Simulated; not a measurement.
Hf15O32: geometry relaxation (part 1 of 3)

System: Hf15O32 (defect cell, 47 atoms in the cell).
Method: DFT PBE, scalar-relativistic, plane waves, PAW, spin-polarised.

The structure derives from a Materials Project entry. It belongs to a series of runs on one base structure; here: Hf vacancy (site a), charge +0, atoms relaxed at the host's cell, started again with a moment of 2 μB. Figures and captions count atoms from 1; the log counts them from 0 in places.

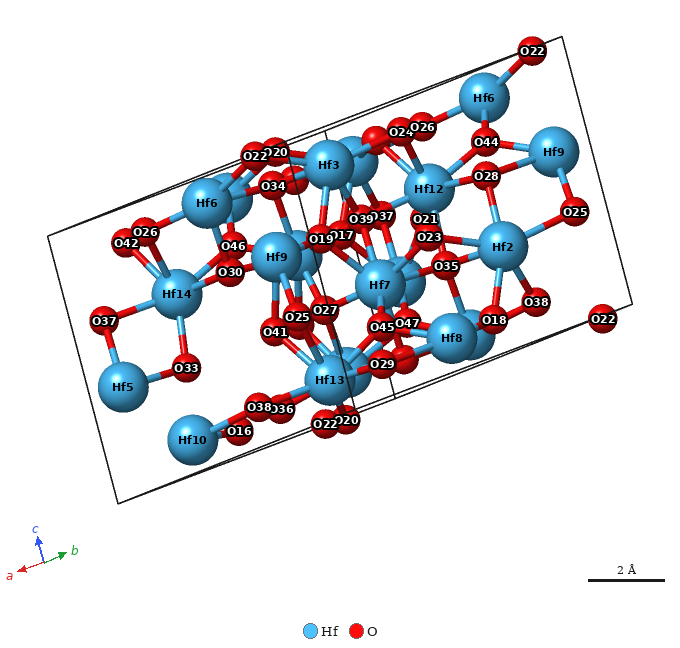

Figure 1. The structure as given in the input (ball-and-stick view of the cell of the calculation, seen at an oblique angle; atoms are numbered from 1 in the order of the input). An atom can appear more than once, as a periodic image.

## Results in brief

```json
{"quantity": "outcome", "value": "converged"}
{"quantity": "electrons treated", "value": "582"}
{"quantity": "free energy", "value": "−254048.4502 eV"}
{"quantity": "Fermi energy", "value": "13.408 eV"}
{"quantity": "gap on the k-point mesh", "value": "0.02 eV"}
{"quantity": "net moment of the cell", "value": "4.00 μB"}
{"quantity": "integrated absolute moment", "value": "4.41 μB"}
{"quantity": "final volume", "value": "547.55 Å³"}
{"quantity": "largest force (length of the vector) at the end", "value": "0.015 eV/Å"}
{"quantity": "hardware", "value": "4 threads of Arm Neoverse V1, 24 GiB of memory available, shared host"}
{"quantity": "wall time", "value": "6.3 min (CPU time 25 min)"}
{"quantity": "peak memory", "value": "4 GiB"}
```

## Notes

Spin–orbit coupling is left out, which matters for Hf.

## The input
```yaml
crystal:
  lattice:
    - [5.2938031705, -5.0692316809, -5.1009636625]
    - [-5.2938031705, -5.0692316809, 5.1009636625]
    - [-5.2938031705, 5.0692316809, -5.1009636625]
  atoms:
    - { symbol: Hf, position: [0.2378595397, 0.3534826581, 0.8545538605] }
    - { symbol: Hf, position: [0.246939311, 0.8507212539, 0.364799235] }
    - { symbol: Hf, position: [0.7463523416, 0.8498222045, 0.8656463178] }
    - { symbol: Hf, position: [0.4894488831, 0.1311450134, 0.8949952997] }
    - { symbol: Hf, position: [0.9881604342, 0.1234763385, 0.3878580089] }
    - { symbol: Hf, position: [0.9942584827, 0.6352748893, 0.8964847468] }
    - { symbol: Hf, position: [0.4954687391, 0.6342786182, 0.3966003064] }
    - { symbol: Hf, position: [0.5149004701, 0.8760392914, 0.118360924] }
    - { symbol: Hf, position: [0.0129470372, 0.8682918279, 0.6200891869] }
    - { symbol: Hf, position: [0.0241170904, 0.3776014295, 0.1145103445] }
    - { symbol: Hf, position: [0.518733583, 0.3732538919, 0.6067364144] }
    - { symbol: Hf, position: [0.2743976256, 0.6601081038, 0.6581149048] }
    - { symbol: Hf, position: [0.7522393866, 0.6446567943, 0.1368749425] }
    - { symbol: Hf, position: [0.7603116231, 0.1566412215, 0.6329994691] }
    - { symbol: Hf, position: [0.2716137101, 0.1572176536, 0.1493063865] }
    - { symbol: O, position: [0.7702804142, 0.2672253274, 0.0872397655], spin: 0.286 }
    - { symbol: O, position: [0.2718868347, 0.2738860071, 0.6212354255] }
    - { symbol: O, position: [0.2745789538, 0.7739758113, 0.1299355259] }
    - { symbol: O, position: [0.7732227257, 0.7761960699, 0.6268759063] }
    - { symbol: O, position: [0.5207543622, 0.3959740175, 0.9862998759] }
    - { symbol: O, position: [0.083554248, 0.3906237719, 0.5657136872], spin: 0.286 }
    - { symbol: O, position: [0.0255575571, 0.9018066591, 0.9902918177] }
    - { symbol: O, position: [0.5236645966, 0.9002172829, 0.4928026406] }
    - { symbol: O, position: [0.5271802221, 0.9035341265, 0.8851974389] }
    - { symbol: O, position: [0.0227737967, 0.8989526943, 0.3903249871] }
    - { symbol: O, position: [0.02329551, 0.4032735341, 0.8825446715] }
    - { symbol: O, position: [0.5016171852, 0.4027380396, 0.3855957868], spin: 0.286 }
    - { symbol: O, position: [0.2751631562, 0.8908650975, 0.6254428914] }
    - { symbol: O, position: [0.7722558178, 0.8845155127, 0.119752762] }
    - { symbol: O, position: [0.7705616012, 0.3936754033, 0.6358588243], spin: 0.286 }
    - { symbol: O, position: [0.272508495, 0.3897714691, 0.1156073346] }
    - { symbol: O, position: [0.2315305456, 0.1033159532, 0.8700748535] }
    - { symbol: O, position: [0.737597397, 0.0924394717, 0.3723106382], spin: 0.286 }
    - { symbol: O, position: [0.7337120962, 0.6002947028, 0.8728179125] }
    - { symbol: O, position: [0.2321395071, 0.5961885051, 0.378179665] }
    - { symbol: O, position: [0.4569349997, 0.0838499599, 0.1107846153], spin: 0.286 }
    - { symbol: O, position: [0.9771172935, 0.1038445433, 0.6384088176] }
    - { symbol: O, position: [0.9847591584, 0.6164556071, 0.1369090114] }
    - { symbol: O, position: [0.488181444, 0.6182871813, 0.6437056055] }
    - { symbol: O, position: [0.3662962756, 0.6123191153, 0.8920807199] }
    - { symbol: O, position: [0.8698210416, 0.6199671239, 0.3738268026], spin: 0.286 }
    - { symbol: O, position: [0.8392397058, 0.1050613299, 0.8745896067] }
    - { symbol: O, position: [0.334379642, 0.0980359492, 0.3716513946] }
    - { symbol: O, position: [0.097726784, 0.7162395707, 0.7443157339] }
    - { symbol: O, position: [0.6012706117, 0.7193273264, 0.2502936047] }
    - { symbol: O, position: [0.5781375646, 0.206537152, 0.7251272079] }
    - { symbol: O, position: [0.0836891049, 0.2180462023, 0.2385745024] }
  host:
    lattice:
      - [5.2938031705, 0.0, 0.0]
      - [0.0, 5.0692316809, 0.0]
      - [0.0, 0.0, 5.1009636625]
    atoms:
      - { symbol: Hf, position: [0.0326151828, 0.2662882333, 0.2399855767] }
      - { symbol: Hf, position: [0.4673848172, 0.2662882333, 0.7399855767] }
      - { symbol: Hf, position: [0.5326151828, 0.7337117667, 0.2399855767] }
      - { symbol: Hf, position: [0.9673848172, 0.7337117667, 0.7399855767] }
      - { symbol: O, position: [0.3653937051, 0.0675957336, 0.3831526624] }
      - { symbol: O, position: [0.1346062949, 0.0675957336, 0.8831526624] }
      - { symbol: O, position: [0.7291834422, 0.4628124109, 0.4898617608] }
      - { symbol: O, position: [0.7708165578, 0.4628124109, 0.9898617608] }
      - { symbol: O, position: [0.2708165578, 0.5371875891, 0.9898617608] }
      - { symbol: O, position: [0.2291834422, 0.5371875891, 0.4898617608] }
      - { symbol: O, position: [0.8653937051, 0.9324042664, 0.3831526624] }
      - { symbol: O, position: [0.6346062949, 0.9324042664, 0.8831526624] }
basis:
  ecutwfc: 420
  xc_grid: 2
kpoints:
  mp_grid: { grid: [2, 2, 2], shift: [0.5, 0.5, 0.5] }
hamiltonian:
  xc: pbe
scf:
  occupations: { method: gaussian, width: 0.01 }
output:
  forces: true
  stress: false
  eigenvalues: true
  populations: true
  charged_corrections: { defect_position: [0.74686309, 0.35054829, 0.36369962] }
  write_density: true
  write_potential: true
  elf: true
  volumetric_format: npy
magnetization:
  spin_polarized: true
relax:
  adjacent_minimum: "off"
  f_tol: 0.025
  max_steps: 45
```

Command:
```bash
dft run input.yaml --threads 4 --pin off --max-ram 10240MiB --backend cpu --events-out ev --progress --plain --runs-dir out
```

## Output
```
Engine: dft, aarch64-unknown-linux-gnu
Pseudopotentials: kind: paw
Pseudopotential: Hf, paw, valence charge 26, recommended cutoff 420 eV (normal), Hf.paw
Pseudopotential: O, paw, valence charge 6, recommended cutoff 420 eV (normal), O.paw
Functional definition: PBE
  parameter kappa = 0.804
  parameter beta = 0.06672455060314922
  exchange = pbe_x(kappa = kappa, mu = beta*pi^2/3)
  correlation = pbe_c(beta = beta)
Crystal: 47 atoms, lattice volume = 547.548 Å³
Basis set: ecut = 420 eV, 10661 PW (Γ), exchange–correlation on 120×120×120 points (8 copies of the dense FFT grid, shifted against one another)
Bands: 351, of which v1, the nominal top of the filled ones, is band 291 counted from 1 (290 counted from 0)
Symmetry: 1 space group operations
Space group: P1 (ITA 1), of the structure as read, at distance tolerance 8.2e-5 Å
Magnetic group: BNS 1.1 (UNI 1), of the structure as read, at distance tolerance 8.2e-5 Å
k-points: 4 of 8 (time reversal used)
Non-local potential: Hf, projectors of the file, l = 0: 3, l = 1: 2, l = 2: 2, l = 3: 3
Non-local potential: O, projectors of the file, l = 0: 2, l = 1: 2, l = 2: 1
PAW form: soft (Blöchl's): semilocal exchange-correlation on the pseudo side does not see the compensation charge
PAW one-centre angular grid: Hf, 590 points (default); XC on 64 Gauss nodes
PAW one-centre angular grid: O, 110 points (default); XC on 64 Gauss nodes
Initial density: superposition of atomic densities (chi_scale 0.1, normalization cell, long waves kept (reshape's long-wave potential 0.24 eV rms))
Starting moments: Σ|m| = 2.002 μB on 7 of 47 sites
Initial wavefunctions: pseudopotential atomic-orbital guess
Functional: x = pbe(κ = 0.804, μ = 0.2195149727645171), c = pbe(β = 0.06672455060314922)
SCF iter   1: F=—  HF=-254059.808035 eV  |F-HF|=—  |Δ(HF+E_count)|=         —  Δρ=5.97e-2 (↑4.67e-2 ↓5.97e-2)  dr2=6.77e1  dr2_m=1.26e0  M=3.944 μB ∫|m|=4.044 μB  β_m=0.30  ethr=3.10e-3  ⟨swp⟩=5.2  Hψ=8287  notcnv=0  defer=297
Mixer restart at iter 1: flushing history
preconditioner: auto → Resta (q_TF=auto, 2.756 Å⁻¹)  ε∞=5.0  [insulator: Δε(μ)=0.018 eV  Ē_g=18.581 eV  σ=0.010 eV  W_gap=0.79  n_scr=192 (ndim 8)  ℏωp=37.3 eV  f_vac=0.026  D(μ)=14.43/eV (n_scr^D=86)  ε∞_Penn≈5.0]
spin=Collinear: Resta preconditioning applied to the charge; magnetization (m = ρ↑ − ρ↓) channel mixes plain (no charge-response kernel on spin).
SCF iter   2: F=—  HF=-254045.279841 eV  |F-HF|=—  |Δ(HF+E_count)|=    1.45e1  Δρ=3.64e-2 (↑2.79e-2 ↓3.64e-2)  dr2=2.27e1  dr2_m=9.08e-1  M=4.000 μB ∫|m|=4.118 μB  β_m=0.46  ethr=3.10e-3  ⟨swp⟩=2.0  Hψ=4875  notcnv=0  defer=441
SCF iter   3: F=—  HF=-254045.052343 eV  |F-HF|=—  |Δ(HF+E_count)|=   2.27e-1  Δρ=1.71e-2 (↑1.35e-2 ↓1.71e-2)  dr2=4.40e0  dr2_m=2.18e-1  M=4.000 μB ∫|m|=4.236 μB  β_m=0.58  ethr=3.10e-3  ⟨swp⟩=3.0  Hψ=5592  notcnv=0  defer=448
SCF iter   4: F=—  HF=-254048.253629 eV  |F-HF|=—  |Δ(HF+E_count)|=    3.20e0  Δρ=7.50e-3 (↑7.50e-3 ↓6.45e-3)  dr2=8.82e-1  dr2_m=2.55e-2  M=4.000 μB ∫|m|=4.315 μB  β_m=0.63  ethr=7.56e-4  ⟨swp⟩=2.5  Hψ=5181  notcnv=0  defer=448
SCF iter   5: F=—  HF=-254048.441045 eV  |F-HF|=—  |Δ(HF+E_count)|=   1.87e-1  Δρ=9.48e-3 (↑2.95e-3 ↓9.48e-3)  dr2=8.91e-1  dr2_m=1.01e-1  M=4.000 μB ∫|m|=4.381 μB  β_m=0.69  ethr=1.52e-4  ⟨swp⟩=2.5  Hψ=4812  notcnv=0  defer=448
SCF iter   6: F=—  HF=-254048.498915 eV  |F-HF|=—  |Δ(HF+E_count)|=   5.79e-2  Δρ=8.87e-3 (↑2.76e-3 ↓8.87e-3)  dr2=7.73e-1  dr2_m=6.29e-2  M=4.000 μB ∫|m|=4.382 μB  β_m=0.55  ethr=1.52e-4  ⟨swp⟩=2.0  Hψ=4436  notcnv=0  defer=448
SCF iter   7: F=—  HF=-254048.432482 eV  |F-HF|=—  |Δ(HF+E_count)|=         —  Δρ=3.23e-3 (↑9.77e-4 ↓3.23e-3)  dr2=8.02e-2  dr2_m=1.11e-2  M=4.000 μB ∫|m|=4.394 μB  β_m=0.55  ethr=1.33e-4  ⟨swp⟩=2.5  Hψ=3383  notcnv=0  defer=442
Mixer restart at iter 7: flushing history
SCF iter   8: F=—  HF=-254048.443894 eV  |F-HF|=—  |Δ(HF+E_count)|=         —  Δρ=1.01e-3 (↑9.47e-4 ↓1.01e-3)  dr2=1.33e-2  dr2_m=7.63e-4  M=4.000 μB ∫|m|=4.393 μB  β_m=0.55  ethr=1.38e-5  ⟨swp⟩=2.4  Hψ=4624  notcnv=0  defer=442
Mixer restart at iter 8: flushing history
SCF iter   9: F=—  HF=-254048.447787 eV  |F-HF|=—  |Δ(HF+E_count)|=   3.89e-3  Δρ=5.13e-4 (↑3.10e-4 ↓5.13e-4)  dr2=3.21e-3  dr2_m=3.34e-4  M=4.000 μB ∫|m|=4.393 μB  β_m=0.63  ethr=2.28e-6  ⟨swp⟩=2.0  Hψ=4711  notcnv=0  defer=442
SCF iter  10: F=—  HF=-254048.449277 eV  |F-HF|=—  |Δ(HF+E_count)|=   1.49e-3  Δρ=2.69e-4 (↑2.02e-4 ↓2.69e-4)  dr2=1.34e-3  dr2_m=8.01e-5  M=4.000 μB ∫|m|=4.393 μB  β_m=0.82  ethr=5.51e-7  ⟨swp⟩=2.0  Hψ=3983  notcnv=0  defer=442
SCF iter  11: F=—  HF=-254048.450135 eV  |F-HF|=—  |Δ(HF+E_count)|=   8.58e-4  Δρ=1.99e-4 (↑1.61e-4 ↓1.99e-4)  dr2=6.65e-4  dr2_m=9.56e-6  M=4.000 μB ∫|m|=4.393 μB  β_m=0.70  ethr=2.29e-7  ⟨swp⟩=2.0  Hψ=4678  notcnv=0  defer=442
SCF iter  12: F=—  HF=-254048.450112 eV  |F-HF|=—  |Δ(HF+E_count)|=   2.30e-5  Δρ=1.04e-4 (↑4.29e-5 ↓1.04e-4)  dr2=7.64e-5  dr2_m=1.46e-5  M=4.000 μB ∫|m|=4.392 μB  β_m=0.85  ethr=1.14e-7  ⟨swp⟩=2.0  Hψ=4519  notcnv=0  defer=442
SCF iter  13: F=—  HF=-254048.450151 eV  |F-HF|=—  |Δ(HF+E_count)|=   3.94e-5  Δρ=3.15e-5 (↑3.15e-5 ↓3.11e-5)  dr2=2.14e-5  dr2_m=4.13e-7  M=4.000 μB ∫|m|=4.392 μB  β_m=0.88  ethr=1.31e-8  ⟨swp⟩=2.0  Hψ=4601  notcnv=0  defer=442
SCF iter  14: F=—  HF=-254048.450164 eV  |F-HF|=—  |Δ(HF+E_count)|=   1.26e-5  Δρ=2.77e-5 (↑2.24e-5 ↓2.77e-5)  dr2=1.19e-5  dr2_m=2.08e-7  M=4.000 μB ∫|m|=4.392 μB  β_m=0.73  ethr=3.68e-9  ⟨swp⟩=2.0  Hψ=4658  notcnv=0  defer=442
SCF iter  15: F=-254048.450162 eV  HF=-254048.450162 eV  |F-HF|=6.22e-8  |Δ(HF+E_count)|=   1.56e-6  Δρ=1.14e-5 (↑4.67e-6 ↓1.14e-5)  dr2=1.02e-6  dr2_m=1.63e-7  M=4.000 μB ∫|m|=4.392 μB  ethr=2.04e-9  ⟨swp⟩=16.0  Hψ=27298  notcnv=0
SCF 1 converged in 15 iterations: F = -254048.450162 eV  dr2 = 1.02e-6
  greatest PAW one-centre occupation: 0.999 electrons in one spin orbital (limit 2), on the Hf atom at site 3 (counted from 0), in its partial waves of l = 0
relax step   1: F+E_penalty+E_count = -254048.45016191 eV  Δ(F+E_penalty+E_count) = +0.000e0 eV  max|allowed force component| = 1.173e-2 eV/Å  Δτ_max = 0.0000 Å  (15 SCF iters, dr2 threshold 1.56e-5 eV, accepted)
Initial density: handed on by an earlier stage of this run
Starting moments: Σ|m| = 2.002 μB on 7 of 47 sites; this step starts from the density that it was given
Initial wavefunctions: those handed on with the density
iter 1 solved again at ethr=1.09e-10 eV; its pass at ethr=3.10e-3 eV (dr2=6.33e-7 eV) is discarded
SCF iter   1: F=—  HF=-254048.450162 eV  |F-HF|=—  |Δ(HF+E_count)|=         —  Δρ=8.19e-6 (↑4.89e-6 ↓8.19e-6)  dr2=6.34e-7  dr2_m=8.94e-8  M=4.000 μB ∫|m|=4.392 μB  β_m=0.65  ethr=1.09e-10  ⟨swp⟩=1.0  Hψ=6528  notcnv=0
preconditioner: auto → Resta (q_TF=auto, 2.756 Å⁻¹)  ε∞=5.4  [insulator: Δε(μ)=0.015 eV  Ē_g=17.800 eV  σ=0.010 eV  W_gap=0.71  n_scr=192 (ndim 8)  ℏωp=37.3 eV  f_vac=0.072  D(μ)=19.93/eV (n_scr^D=152)  ε∞_Penn≈5.4]
spin=Collinear: Resta preconditioning applied to the charge; magnetization (m = ρ↑ − ρ↓) channel mixes plain (no charge-response kernel on spin).
SCF iter   2: F=—  HF=-254048.450162 eV  |F-HF|=—  |Δ(HF+E_count)|=   2.48e-7  Δρ=4.48e-6 (↑2.86e-6 ↓4.48e-6)  dr2=2.53e-7  dr2_m=2.43e-8  M=4.000 μB ∫|m|=4.392 μB  β_m=0.61  ethr=1.09e-10  ⟨swp⟩=2.0  Hψ=4531  notcnv=0
SCF iter   3: F=—  HF=-254048.450162 eV  |F-HF|=—  |Δ(HF+E_count)|=   1.20e-7  Δρ=3.83e-6 (↑1.71e-6 ↓3.83e-6)  dr2=1.74e-7  dr2_m=1.67e-8  M=4.000 μB ∫|m|=4.392 μB  β_m=0.81  ethr=4.35e-11  ⟨swp⟩=2.0  Hψ=4478  notcnv=0
SCF iter   4: F=—  HF=-254048.450162 eV  |F-HF|=—  |Δ(HF+E_count)|=   1.10e-7  Δρ=2.15e-6 (↑9.85e-7 ↓2.15e-6)  dr2=4.01e-8  dr2_m=4.03e-9  M=4.000 μB ∫|m|=4.392 μB  β_m=0.75  ethr=2.98e-11  ⟨swp⟩=2.0  Hψ=4562  notcnv=0
SCF iter   5: F=-254048.450162 eV  HF=-254048.450162 eV  |F-HF|=1.87e-8  |Δ(HF+E_count)|=   1.21e-8  Δρ=2.30e-6 (↑4.41e-7 ↓2.30e-6)  dr2=3.34e-8  dr2_m=6.96e-9  M=4.000 μB ∫|m|=4.392 μB  ethr=6.88e-12  ⟨swp⟩=6.6  Hψ=17790  notcnv=0
SCF 2 converged in 5 iterations: F = -254048.450162 eV  dr2 = 3.34e-8
relax step   2: F+E_penalty+E_count = -254048.45016241 eV  Δ(F+E_penalty+E_count) = -5.089e-7 eV  max|allowed force component| = 1.223e-2 eV/Å  Δτ_max = 0.0000 Å  (5 SCF iters, accepted)
```

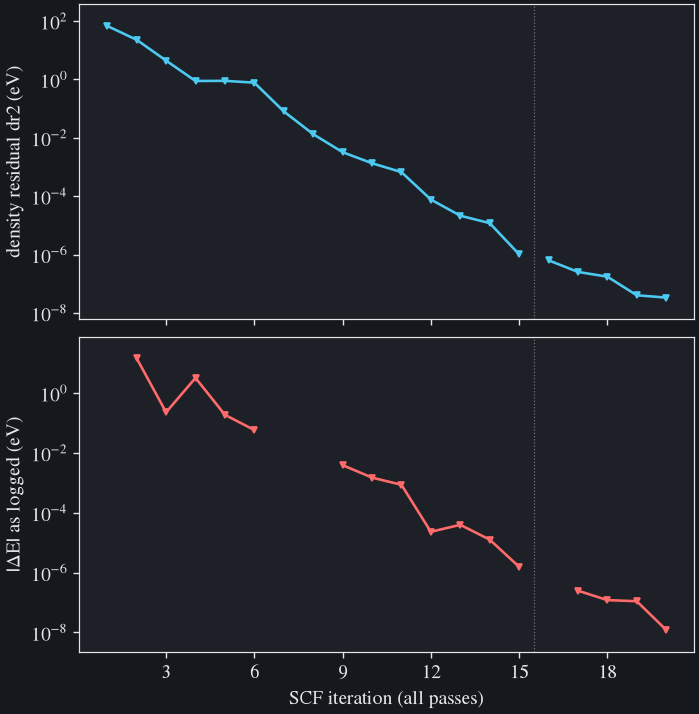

Figure 2. Convergence of the self-consistent field: density residual dr2 and size of the energy change against the SCF iteration. The dotted lines part the SCF passes of the relaxation: geometry steps, rejected trials and re-solves on a re-selected basis. The passes take 15 and 5 iterations.

```
SCF converged after 5 iterations
Magnetization: 4.0000 μB (293.0000 up, 289.0000 down)
Absolute magnetization: 4.4079 μB (∫|ρ↑−ρ↓|, with the PAW one-centre terms)
Spin contamination: 0.0168 ħ² per cell (⟨S²⟩ above its minimum at these occupations)
Per-site moments (μB) at R_I (Å): [(-0.0022340445722621206, 0.8411393311105866), (-0.0017234160099105467, 0.8404528514317824), (-0.0014859361377425773, 0.8643794997133744), (-0.004553754482996498, 0.8568941710962552), (-0.001444966941138322, 0.8418261091816425), (-0.0002922166871086875, 0.845777704928119), (-0.00014504708308048765, 0.8366146771995135), (-0.002466174952119605, 0.8520147214328815), (-0.004145861427465038, 0.838364607278024), (-0.005451568494834409, 0.83056865832691), (-0.002713868316049386, 0.8372983534436351), (-0.0016884949265956277, 0.8557169395459568), (-0.0038780334102895275, 0.8294444537440565), (-0.00480130094648087, 0.8548119266448836), (-0.001638012483174174, 0.8572301788894612), (0.4579496213059676, 0.83056865832691), (0.34941440417078484, 0.8788242422229252), (0.021339012844914025, 0.8520147214328815), (0.04441722839641873, 0.838364607278024), (0.049370428571962485, 0.8294444537440565), (0.45798854099541775, 0.8556554988343203), (0.019128266949791434, 0.8643653318977248), (0.028599729401208612, 0.8548119266448836), (0.0124154142555292, 0.8889631928645259), (0.17292462836949998, 0.8825923956252862), (0.007929884331024237, 0.886265752926019), (0.05551914776608637, 0.8372983534436351), (0.02619489178471107, 0.8887107085761056), (0.00680819418226755, 0.8716371020318148), (0.21491010271298255, 0.8571494760809614), (0.010142973877171396, 0.8860313629225081), (0.05878930648419458, 0.8725042853212025), (0.1468427219724349, 0.8615180449675471), (0.006623210460215138, 0.888787295065346), (0.0031936461004219902, 0.8708223864111128), (0.15465418819378063, 0.8572301788894612), (0.05551449554452246, 0.8818571133722081), (0.024192782388229007, 0.8920560731205966), (0.007505902561936453, 0.8701185030154357), (0.020824665695273258, 0.8411393311105866), (0.6524508959090415, 0.8770994446417226), (0.3311174586858202, 0.8643794997133744), (0.05586541402347184, 0.8404528514317824), (0.04789359397951349, 0.845777704928119), (0.038038613614957466, 0.8366146771995135), (0.2059265113141282, 0.8695685748910892), (0.0218534461846745, 0.8418261091816425)]
Free energy (F): -254048.450162 eV
Harris-Foulkes:  -254048.450162 eV  (|F-HF|=1.87e-8)
Internal energy: -254048.449165 eV  (E = F + TS)
E sigma→0 (E₀):  -254048.449664 eV
Entropy (-TS):   -0.000997 eV (-0.021 meV/atom)
Fermi energy:    13.407871 eV
--- Per-component energies (eV) ---
  E_band       = -336.313300
  E_kinetic    = 11905.093160
  E_local      = -96325.805291  (includes V_loc(G=0)·N_el)
  E_nonlocal   = -17106.377900
  E_hartree    = 43974.325632
  E_xc         = -6855.129878
  E_vxc        = -6997.649158  (∫ρ·V_xc dr)
  E_paw        = -108961.987192  (= ΣΔE_a)
  E_vpaw       = 20239.702837  (= ΣTr[D̂ρ^β])
  E_aug_tail   = 0.078576  (compensation charges beyond the density's cutoff)
  E_ewald      = -80678.646273
  E_smearing   = -0.000997  (= −TS)
  E_closure    = -0.000000  (closes the sum)
  Σ components = -254048.450162   (vs F -254048.450162, Δ=0.00e0)
```
